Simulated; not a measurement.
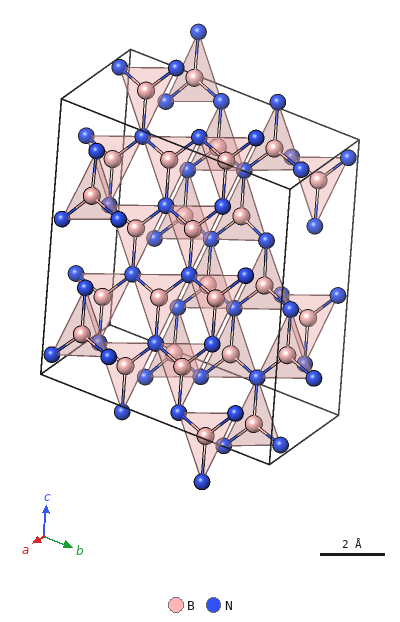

*The structure (polyhedral view of the cell of the calculation, seen slightly off an axis; polyhedra are completed across the faces of the cell). An atom can appear more than once, as a periodic image.*

**Run report: B23N24 (charge −2), single-point calculation (part 1 of 2)**

The run: single-point calculation of B23N24 (defect cell, 47 atoms in the cell, total charge −2). Method and program: DFT PBE, scalar-relativistic, plane waves, PAW, spin-polarised.

The structure derives from an entry of the Crystallography Open Database.

### Input
```yaml
crystal:
  lattice:
    - [3.74736, -2.163539, -6.6357]
    - [3.74736, -2.163539, 6.6357]
    - [-7.49472, -4.327079, 0.0]
  atoms:
    - { symbol: B, position: [0.209688893, 0.4599224648, 0.8334417889] }
    - { symbol: B, position: [0.3788602068, 0.629106979, 0.6686533535], spin: 0.2 }
    - { symbol: B, position: [0.8753325929, 0.1255037913, 0.6665365686], spin: 0.2 }
    - { symbol: B, position: [0.0438501347, 0.2940685072, 0.5001085732] }
    - { symbol: B, position: [0.5457314028, 0.7958738161, 0.5018078367], spin: 0.2 }
    - { symbol: B, position: [0.7105149913, 0.960698497, 0.3326199828] }
    - { symbol: B, position: [0.2113707734, 0.4615447659, 0.3342883957] }
    - { symbol: B, position: [0.3771755028, 0.627409685, 0.1667974842] }
    - { symbol: B, position: [0.8774316168, 0.1275522378, 0.1651184572], spin: 0.2 }
    - { symbol: B, position: [0.0422619937, 0.2924123238, 0.0003549083], spin: 0.2 }
    - { symbol: B, position: [0.5436303004, 0.7938693602, -0.0017399665], spin: 0.2 }
    - { symbol: B, position: [0.6238901213, 0.372795584, 0.8335653181] }
    - { symbol: B, position: [0.1225803481, 0.8741071356, 0.8335638847] }
    - { symbol: B, position: [0.2908572738, 0.0396701827, 0.6670848816] }
    - { symbol: B, position: [0.7894514857, 0.5410778475, 0.6670868061] }
    - { symbol: B, position: [0.9566761434, 0.7071563887, 0.5003441294] }
    - { symbol: B, position: [0.4569234173, 0.206907792, 0.5003445872] }
    - { symbol: B, position: [0.6234598457, 0.3737023109, 0.3335668666] }
    - { symbol: B, position: [0.1234773263, 0.8736823273, 0.3335629877] }
    - { symbol: B, position: [0.2899055779, 0.0403678978, 0.1667840757] }
    - { symbol: B, position: [0.7901488333, 0.5401241067, 0.1667837289] }
    - { symbol: B, position: [0.9559285445, 0.7075593845, 4.43043e-05] }
    - { symbol: B, position: [0.4573377464, 0.2061513633, 4.53228e-05] }
    - { symbol: "N", position: [0.4567408776, 0.2067961241, 0.8335650163] }
    - { symbol: "N", position: [0.9565577948, 0.7069779737, 0.8335650102] }
    - { symbol: "N", position: [0.1233066359, 0.8736152639, 0.6669062502] }
    - { symbol: "N", position: [0.6234025015, 0.3735191703, 0.666907701] }
    - { symbol: "N", position: [0.789839878, 0.5405739244, 0.500241436] }
    - { symbol: "N", position: [0.2903423535, 0.0400716782, 0.5002410497] }
    - { symbol: "N", position: [0.4567712335, 0.2070048683, 0.3335660169] }
    - { symbol: "N", position: [0.9567836926, 0.7069905695, 0.3335640297] }
    - { symbol: "N", position: [0.1231807108, 0.8738817666, 0.1668889559] }
    - { symbol: "N", position: [0.6236616895, 0.3734029075, 0.1668898326] }
    - { symbol: "N", position: [0.7900550539, 0.5401805281, 0.0002215922] }
    - { symbol: "N", position: [0.2899743934, 0.0402644679, 0.0002214863] }
    - { symbol: "N", position: [0.8837038023, 0.1338956785, 0.8334382654], spin: 0.41 }
    - { symbol: "N", position: [0.3756192051, 0.6258970234, 0.8334439456], spin: 0.05 }
    - { symbol: "N", position: [0.5374721742, 0.7876143209, 0.6603765572], spin: 0.41 }
    - { symbol: "N", position: [0.0434922089, 0.2937102922, 0.666464352] }
    - { symbol: "N", position: [0.2105658224, 0.4608013262, 0.5004741689] }
    - { symbol: "N", position: [0.7105445602, 0.9606607394, 0.4985681868] }
    - { symbol: "N", position: [0.8774775833, 0.1276705742, 0.3333900068] }
    - { symbol: "N", position: [0.3775217268, 0.6277340864, 0.3335016782] }
    - { symbol: "N", position: [0.5435202314, 0.7937758115, 0.1664550298] }
    - { symbol: "N", position: [0.0454567534, 0.2955528623, 0.1683409833] }
    - { symbol: "N", position: [0.2104739273, 0.4606854291, 0.0004129166] }
    - { symbol: "N", position: [0.7105498938, 0.9606477573, 0.0065958657], spin: 0.41 }
magnetization:
  spin_polarized: true
total_charge: -2
basis:
  ecutwfc: 420
  fft_grid_basis: typed
kpoints:
  mp_grid: { grid: [2, 2, 2] }
hamiltonian:
  xc: pbe
  pseudopotentials: { kind: paw }
scf:
  occupations: { method: gaussian, width: 0.05 }
output:
  forces: true
  stress: false
  eigenvalues: true
  bader: true
  write_density: true
  volumetric_format: npy
  populations: true
```

Hardware: 4 threads of Intel Xeon @ 2.50GHz (Skylake/Cascade Lake), 189 GiB of memory available, shared host.

Run as:
```bash
dft run input.yaml --threads 4 --pin off --max-ram 10240MiB --backend cpu --events-out ev --progress --plain --runs-dir out
```

### What the program printed
```
Engine: dft, x86_64-unknown-linux-gnu
Pseudopotentials: kind: paw
Pseudopotential: B, paw, valence charge 3, recommended cutoff 420 eV (normal), B.paw
Pseudopotential: N, paw, valence charge 5, recommended cutoff 420 eV (normal), N.paw
Functional definition: PBE
  parameter kappa = 0.804
  parameter beta = 0.06672455060314922
  exchange = pbe_x(kappa = kappa, mu = beta*pi^2/3)
  correlation = pbe_c(beta = beta)
Crystal: 47 atoms, lattice volume = 430.395 Å³
Basis set: ecut = 420 eV, 8413 PW (Γ), exchange–correlation on 108×108×120 points (8 copies of the dense FFT grid, shifted against one another)
Bands: 144, of which v1, the nominal top of the filled ones, is band 96 counted from 1 (95 counted from 0)
Symmetry: 1 space group operations
Space group: P1 (ITA 1), of the structure as read, at distance tolerance 7.6e-5 Å
Magnetic group: BNS 1.1 (UNI 1), of the structure as read, at distance tolerance 7.6e-5 Å
k-points: 8
Non-local potential: B, projectors of the file, l = 0: 2, l = 1: 2, l = 2: 1
Non-local potential: N, projectors of the file, l = 0: 2, l = 1: 2, l = 2: 1
PAW form: soft (Blöchl's): semilocal exchange-correlation on the pseudo side does not see the compensation charge
PAW one-centre angular grid: B, 110 points (default); XC on 64 Gauss nodes
PAW one-centre angular grid: N, 110 points (default); XC on 64 Gauss nodes
Starting moments: Σ|m| = 2.48 μB on 10 of 47 sites
Initial wavefunctions: pseudopotential atomic-orbital guess
Functional: x = pbe(κ = 0.804, μ = 0.2195149727645171), c = pbe(β = 0.06672455060314922)
SCF iter   1: F=—  HF=-12867.131751 eV  |F-HF|=—  |Δ(HF+E_count)|=         —  Δρ=6.85e-2 (↑6.69e-2 ↓6.85e-2)  dr2=7.71e1  dr2_m=2.12e-1  M=1.000 μB ∫|m|=1.106 μB  β_m=0.30  ethr=3.10e-3  ⟨swp⟩=6.2  Hψ=10473  notcnv=0  defer=240
preconditioner: auto → Kerker (q_TF=auto, 2.383 Å⁻¹)  [metal: Δε(μ)=0.002 eV  Ē_g=16.720 eV  σ=0.050 eV  W_gap=0.02  n_scr=90 (ndim 8)  ℏωp=24.7 eV  f_vac=0.000  D(μ)=20.35/eV (n_scr^D=184)]
spin=Collinear: Kerker preconditioning applied to the charge; magnetization (m = ρ↑ − ρ↓) channel mixes plain (no charge-response kernel on spin).
SCF iter   2: F=—  HF=-12852.451909 eV  |F-HF|=—  |Δ(HF+E_count)|=    1.47e1  Δρ=4.47e-2 (↑4.35e-2 ↓4.47e-2)  dr2=3.45e1  dr2_m=1.07e-1  M=1.000 μB ∫|m|=1.091 μB  β_m=0.30  ethr=3.10e-3  ⟨swp⟩=2.0  Hψ=4139  notcnv=0  defer=664
SCF iter   3: F=—  HF=-12841.897054 eV  |F-HF|=—  |Δ(HF+E_count)|=    1.06e1  Δρ=2.04e-2 (↑1.94e-2 ↓2.04e-2)  dr2=6.18e0  dr2_m=6.23e-2  M=1.000 μB ∫|m|=1.086 μB  β_m=0.30  ethr=3.10e-3  ⟨swp⟩=3.6  Hψ=3310  notcnv=0  defer=664
SCF iter   4: F=—  HF=-12839.997295 eV  |F-HF|=—  |Δ(HF+E_count)|=    1.90e0  Δρ=1.52e-2 (↑5.94e-3 ↓1.52e-2)  dr2=2.16e0  dr2_m=1.76e-1  M=1.000 μB ∫|m|=1.108 μB  β_m=0.30  ethr=3.10e-3  ⟨swp⟩=3.1  Hψ=4127  notcnv=0  defer=666
SCF iter   5: F=—  HF=-12839.892386 eV  |F-HF|=—  |Δ(HF+E_count)|=   1.05e-1  Δρ=1.06e-2 (↑5.51e-3 ↓1.06e-2)  dr2=1.26e0  dr2_m=7.19e-2  M=1.000 μB ∫|m|=1.088 μB  β_m=0.30  ethr=1.13e-3  ⟨swp⟩=1.6  Hψ=1667  notcnv=0  defer=666
SCF iter   6: F=—  HF=-12840.062248 eV  |F-HF|=—  |Δ(HF+E_count)|=   1.70e-1  Δρ=1.93e-2 (↑4.16e-3 ↓1.93e-2)  dr2=2.43e0  dr2_m=3.20e-1  M=1.000 μB ∫|m|=1.110 μB  β_m=0.30  ethr=6.62e-4  ⟨swp⟩=2.1  Hψ=2935  notcnv=0  defer=668
SCF iter   7: F=—  HF=-12839.918328 eV  |F-HF|=—  |Δ(HF+E_count)|=   1.44e-1  Δρ=7.92e-3 (↑3.93e-3 ↓7.92e-3)  dr2=6.12e-1  dr2_m=4.55e-2  M=1.000 μB ∫|m|=1.083 μB  β_m=0.30  ethr=6.62e-4  ⟨swp⟩=1.7  Hψ=2798  notcnv=0  defer=668
SCF iter   8: F=—  HF=-12840.120727 eV  |F-HF|=—  |Δ(HF+E_count)|=   2.02e-1  Δρ=1.55e-2 (↑2.68e-3 ↓1.55e-2)  dr2=1.63e0  dr2_m=1.76e-1  M=1.000 μB ∫|m|=1.111 μB  β_m=0.30  ethr=3.20e-4  ⟨swp⟩=2.6  Hψ=3410  notcnv=0  defer=670
SCF iter   9: F=—  HF=-12840.011229 eV  |F-HF|=—  |Δ(HF+E_count)|=   1.09e-1  Δρ=1.10e-2 (↑2.13e-3 ↓1.10e-2)  dr2=9.28e-1  dr2_m=8.48e-2  M=1.000 μB ∫|m|=1.103 μB  β_m=0.30  ethr=3.20e-4  ⟨swp⟩=1.7  Hψ=2759  notcnv=0  defer=672
SCF iter  10: F=—  HF=-12839.957206 eV  |F-HF|=—  |Δ(HF+E_count)|=   5.40e-2  Δρ=8.58e-3 (↑1.09e-3 ↓8.58e-3)  dr2=3.40e-1  dr2_m=8.37e-2  M=1.000 μB ∫|m|=1.092 μB  β_m=0.30  ethr=3.20e-4  ⟨swp⟩=2.0  Hψ=2254  notcnv=0  defer=675
SCF iter  11: F=—  HF=-12840.013648 eV  |F-HF|=—  |Δ(HF+E_count)|=   5.64e-2  Δρ=1.47e-2 (↑1.10e-3 ↓1.47e-2)  dr2=1.31e0  dr2_m=1.93e-1  M=1.000 μB ∫|m|=1.111 μB  β_m=0.30  ethr=1.78e-4  ⟨swp⟩=1.2  Hψ=1761  notcnv=0  defer=675
SCF iter  12: F=—  HF=-12840.028497 eV  |F-HF|=—  |Δ(HF+E_count)|=   1.48e-2  Δρ=1.29e-2 (↑2.04e-3 ↓1.29e-2)  dr2=1.26e0  dr2_m=1.21e-1  M=1.000 μB ∫|m|=1.112 μB  β_m=0.30  ethr=1.78e-4  ⟨swp⟩=1.5  Hψ=1737  notcnv=0  defer=675
SCF iter  13: F=—  HF=-12839.942710 eV  |F-HF|=—  |Δ(HF+E_count)|=   8.58e-2  Δρ=4.41e-3 (↑1.61e-3 ↓4.41e-3)  dr2=2.30e-1  dr2_m=9.09e-3  M=1.000 μB ∫|m|=1.098 μB  β_m=0.30  ethr=1.78e-4  ⟨swp⟩=1.9  Hψ=2420  notcnv=0  defer=677
SCF iter  14: F=—  HF=-12839.931900 eV  |F-HF|=—  |Δ(HF+E_count)|=   1.08e-2  Δρ=1.53e-3 (↑1.53e-3 ↓1.51e-3)  dr2=2.62e-2  dr2_m=5.47e-3  M=1.000 μB ∫|m|=1.097 μB  β_m=0.30  ethr=1.21e-4  ⟨swp⟩=1.5  Hψ=1825  notcnv=0  defer=677
Mixer restart at iter 14: flushing history
spin-set hold released at iteration 14 (site moments contracting): the magnetisation degrees of freedom join the quasi-Newton model from the next iteration; the mixer history was flushed
SCF iter  15: F=—  HF=-12839.939188 eV  |F-HF|=—  |Δ(HF+E_count)|=   7.29e-3  Δρ=6.50e-3 (↑1.06e-3 ↓6.50e-3)  dr2=1.63e-1  dr2_m=5.43e-2  M=1.000 μB ∫|m|=1.101 μB  β_m=0.13  ethr=1.37e-5  ⟨swp⟩=2.0  Hψ=2045  notcnv=0  defer=678  recentre
SCF iter  16: F=—  HF=-12839.934164 eV  |F-HF|=—  |Δ(HF+E_count)|=   5.02e-3  Δρ=1.92e-3 (↑1.32e-3 ↓1.92e-3)  dr2=5.07e-3  dr2_m=9.51e-3  M=1.000 μB ∫|m|=1.098 μB  β_m=0.18  ethr=1.37e-5  ⟨swp⟩=2.0  Hψ=1935  notcnv=0  defer=678
SCF iter  17: F=—  HF=-12839.938594 eV  |F-HF|=—  |Δ(HF+E_count)|=   4.43e-3  Δρ=2.33e-3 (↑1.05e-3 ↓2.33e-3)  dr2=1.04e-2  dr2_m=1.06e-2  M=1.000 μB ∫|m|=1.099 μB  β_m=0.16  ethr=2.66e-6  ⟨swp⟩=2.0  Hψ=2668  notcnv=0  defer=678
SCF iter  18: F=—  HF=-12839.941761 eV  |F-HF|=—  |Δ(HF+E_count)|=   3.17e-3  Δρ=1.65e-3 (↑8.41e-4 ↓1.65e-3)  dr2=4.53e-3  dr2_m=5.89e-3  M=1.000 μB ∫|m|=1.100 μB  β_m=0.22  ethr=2.66e-6  ⟨swp⟩=2.0  Hψ=2712  notcnv=0  defer=678
SCF iter  19: F=—  HF=-12839.945472 eV  |F-HF|=—  |Δ(HF+E_count)|=   3.71e-3  Δρ=4.23e-4 (↑4.23e-4 ↓3.75e-4)  dr2=8.19e-4  dr2_m=5.49e-4  M=1.000 μB ∫|m|=1.102 μB  β_m=0.55  ethr=2.37e-6  ⟨swp⟩=2.5  Hψ=3318  notcnv=0  defer=678
SCF iter  20: F=—  HF=-12839.946163 eV  |F-HF|=—  |Δ(HF+E_count)|=   6.91e-4  Δρ=2.14e-4 (↑8.58e-5 ↓2.14e-4)  dr2=6.92e-4  dr2_m=6.16e-5  M=1.000 μB ∫|m|=1.104 μB  β_m=0.77  ethr=4.29e-7  ⟨swp⟩=2.5  Hψ=3091  notcnv=0  defer=678
SCF iter  21: F=—  HF=-12839.946060 eV  |F-HF|=—  |Δ(HF+E_count)|=   1.03e-4  Δρ=1.33e-4 (↑3.61e-5 ↓1.33e-4)  dr2=2.19e-4  dr2_m=1.78e-5  M=1.000 μB ∫|m|=1.105 μB  β_m=0.89  ethr=3.62e-7  ⟨swp⟩=2.0  Hψ=1836  notcnv=0  defer=678
SCF iter  22: F=—  HF=-12839.946032 eV  |F-HF|=—  |Δ(HF+E_count)|=   2.84e-5  Δρ=2.10e-4 (↑2.22e-5 ↓2.10e-4)  dr2=2.99e-4  dr2_m=4.45e-5  M=1.000 μB ∫|m|=1.105 μB  β_m=0.94  ethr=1.15e-7  ⟨swp⟩=2.0  Hψ=2089  notcnv=0  defer=678
SCF iter  23: F=—  HF=-12839.946019 eV  |F-HF|=—  |Δ(HF+E_count)|=   1.31e-5  Δρ=1.28e-4 (↑2.11e-5 ↓1.28e-4)  dr2=1.14e-4  dr2_m=1.56e-5  M=1.000 μB ∫|m|=1.105 μB  β_m=0.83  ethr=1.15e-7  ⟨swp⟩=1.9  Hψ=1664  notcnv=0  defer=678
SCF iter  24: F=—  HF=-12839.946013 eV  |F-HF|=—  |Δ(HF+E_count)|=   5.72e-6  Δρ=7.66e-5 (↑8.86e-6 ↓7.66e-5)  dr2=4.00e-5  dr2_m=5.34e-6  M=1.000 μB ∫|m|=1.105 μB  β_m=0.79  ethr=5.95e-8  ⟨swp⟩=1.0  Hψ=1622  notcnv=0  defer=678
SCF iter  25: F=—  HF=-12839.946029 eV  |F-HF|=—  |Δ(HF+E_count)|=   1.57e-5  Δρ=2.42e-5 (↑4.95e-6 ↓2.42e-5)  dr2=3.60e-6  dr2_m=6.12e-7  M=1.000 μB ∫|m|=1.105 μB  β_m=0.90  ethr=2.09e-8  ⟨swp⟩=1.0  Hψ=1794  notcnv=0  defer=678
SCF iter  26: F=—  HF=-12839.946029 eV  |F-HF|=—  |Δ(HF+E_count)|=   3.11e-8  Δρ=1.47e-5 (↑1.95e-6 ↓1.47e-5)  dr2=1.28e-6  dr2_m=2.23e-7  M=1.000 μB ∫|m|=1.105 μB  β_m=0.95  ethr=1.88e-9  ⟨swp⟩=2.0  Hψ=2349  notcnv=0  defer=678
SCF iter  27: F=—  HF=-12839.946029 eV  |F-HF|=—  |Δ(HF+E_count)|=   1.06e-8  Δρ=6.24e-6 (↑9.77e-7 ↓6.24e-6)  dr2=2.50e-7  dr2_m=3.67e-8  M=1.000 μB ∫|m|=1.105 μB  β_m=0.97  ethr=6.69e-10  ⟨swp⟩=2.0  Hψ=1684  notcnv=0  defer=678
SCF iter  28: F=—  HF=-12839.946029 eV  |F-HF|=—  |Δ(HF+E_count)|=   1.30e-8  Δρ=9.39e-6 (↑5.44e-7 ↓9.39e-6)  dr2=5.07e-7  dr2_m=8.43e-8  M=1.000 μB ∫|m|=1.105 μB  β_m=0.90  ethr=1.31e-10  ⟨swp⟩=2.0  Hψ=2389  notcnv=0  defer=678
SCF iter  29: F=—  HF=-12839.946029 eV  |F-HF|=—  |Δ(HF+E_count)|=   6.63e-9  Δρ=5.58e-6 (↑4.74e-7 ↓5.58e-6)  dr2=2.16e-7  dr2_m=2.76e-8  M=1.000 μB ∫|m|=1.105 μB  β_m=0.60  ethr=1.31e-10  ⟨swp⟩=2.0  Hψ=2057  notcnv=0  defer=678
SCF iter  30: F=—  HF=-12839.946029 eV  |F-HF|=—  |Δ(HF+E_count)|=   6.16e-9  Δρ=1.32e-6 (↑1.59e-7 ↓1.32e-6)  dr2=1.34e-8  dr2_m=1.55e-9  M=1.000 μB ∫|m|=1.105 μB  β_m=0.76  ethr=5.24e-11  ⟨swp⟩=22.8  Hψ=17212  notcnv=0
SCF iter  31: F=—  HF=-12839.946029 eV  |F-HF|=—  |Δ(HF+E_count)|=  1.09e-11  Δρ=1.06e-6 (↑7.92e-8 ↓1.06e-6)  dr2=7.01e-9  dr2_m=1.07e-9  M=1.000 μB ∫|m|=1.105 μB  β_m=0.65  ethr=7.03e-12  ⟨swp⟩=2.0  Hψ=3660  notcnv=0
SCF iter  32: F=-12839.946029 eV  HF=-12839.946029 eV  |F-HF|=1.30e-9  |Δ(HF+E_count)|=  1.53e-10  Δρ=5.53e-7 (↑4.82e-8 ↓5.53e-7)  dr2=1.78e-9  dr2_m=3.07e-10  M=1.000 μB ∫|m|=1.105 μB  ethr=3.67e-12  ⟨swp⟩=2.0  Hψ=3746  notcnv=0
SCF 1 converged in 32 iterations: F = -12839.946029 eV  dr2 = 1.78e-9
  greatest PAW one-centre occupation: 0.814 electrons in one spin orbital (limit 2), on the N atom at site 35 (counted from 0), in its partial waves of l = 0
```

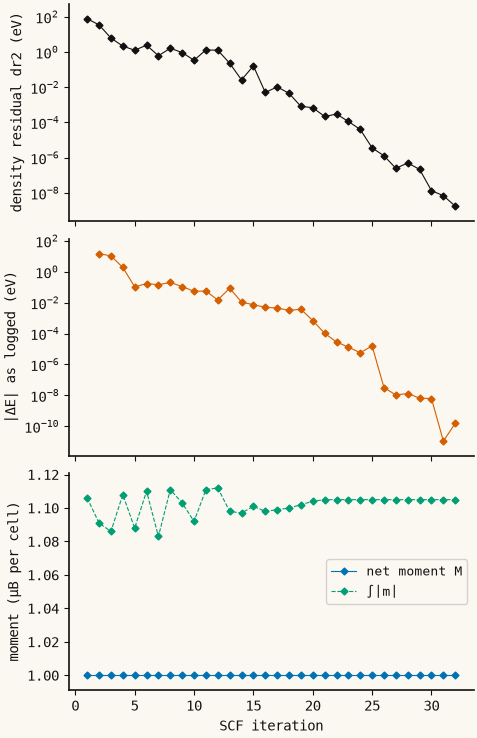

*Convergence of the self-consistent field: density residual dr2, size of the energy change and magnetic moment against the SCF iteration.*

The residual falls unevenly and jumps up by a factor of two or more 5 times on the way down. The net moment stays at 1.0 μB per cell.

```
SCF converged after 32 iterations
Magnetization: 1.0000 μB (96.0000 up, 95.0000 down)
Absolute magnetization: 1.1061 μB (∫|ρ↑−ρ↓|, with the PAW one-centre terms)
Spin contamination: 0.0034 ħ² per cell (⟨S²⟩ above its minimum at these occupations)
Per-site moments (μB) at R_I (Å): [(-0.0004350099772452732, 0.5924197594066389), (0.0013733833207336067, 0.5813694375833819), (0.0013460432386747773, 0.5814296436334582), (0.0027618183182002085, 0.5945036599532595), (0.0013226611610818327, 0.5813682723849136), (-0.0004336447146754077, 0.5924158623978205), (-0.0004330179366513413, 0.5924156151092624), (0.0027592633722389502, 0.5944744134568721), (0.001319792700878773, 0.5814171246173521), (0.0013516154010540609, 0.58148675138018), (0.0013646815128565823, 0.5813170207707171), (-6.016118579036472e-5, 0.5946515283398717), (-6.0237695950570135e-5, 0.594658837596547), (-4.8273792953776185e-5, 0.5943611140775217), (-4.838281161145365e-5, 0.5943543349274106), (-5.610720863504542e-5, 0.5945691462183299), (-5.606452195499529e-5, 0.594571820536731), (-4.308218792800889e-5, 0.5949160374349481), (-4.308976489867774e-5, 0.5949144571914294), (-5.6120283803847595e-5, 0.5945710804201046), (-5.606248158084766e-5, 0.5945669714116782), (-4.8503944015214225e-5, 0.5943563699184068), (-4.834623527647761e-5, 0.5943605094989604), (-0.0002100811349954229, 0.5943605094989604), (-0.00021027348905880083, 0.5943543349274106), (-0.00013827367922167303, 0.5945691462183299), (-0.00013816728810812595, 0.594571820536731), (-7.091834629652494e-5, 0.5949160374349481), (-7.080849111743106e-5, 0.5949246147210943), (-3.479624264269603e-5, 0.5950658752980065), (-3.48236552452094e-5, 0.5950680674280716), (-7.086481352538183e-5, 0.5949144571914294), (-7.071048341920559e-5, 0.5949248651263053), (-0.000138152853216492, 0.5945669714116782), (-0.00013824101534573973, 0.5945710804201046), (0.16426796970329138, 0.5814296436334582), (0.004184338406206839, 0.5924197594066389), (0.16175724501464112, 0.5813682723849136), (0.010371808113196839, 0.5945036599532595), (0.010240280774089146, 0.5945273802282887), (0.0042011883203823, 0.5924158623978205), (0.010240251511800653, 0.5945645076434126), (0.010222155753221971, 0.5945096892776404), (0.010253985158232158, 0.5944744134568721), (0.0041985840162483135, 0.5924156151092624), (0.01036977236469428, 0.5945531900873535), (0.16190094859964754, 0.5813170207707171)]
Free energy (F): -12839.946029 eV
Harris-Foulkes:  -12839.946029 eV  (|F-HF|=1.30e-9)
Internal energy: -12839.922847 eV  (E = F + TS)
E sigma→0 (E₀):  -12839.934438 eV
Entropy (-TS):   -0.023182 eV (-0.493 meV/atom)
Fermi energy:    7.376646 eV
```
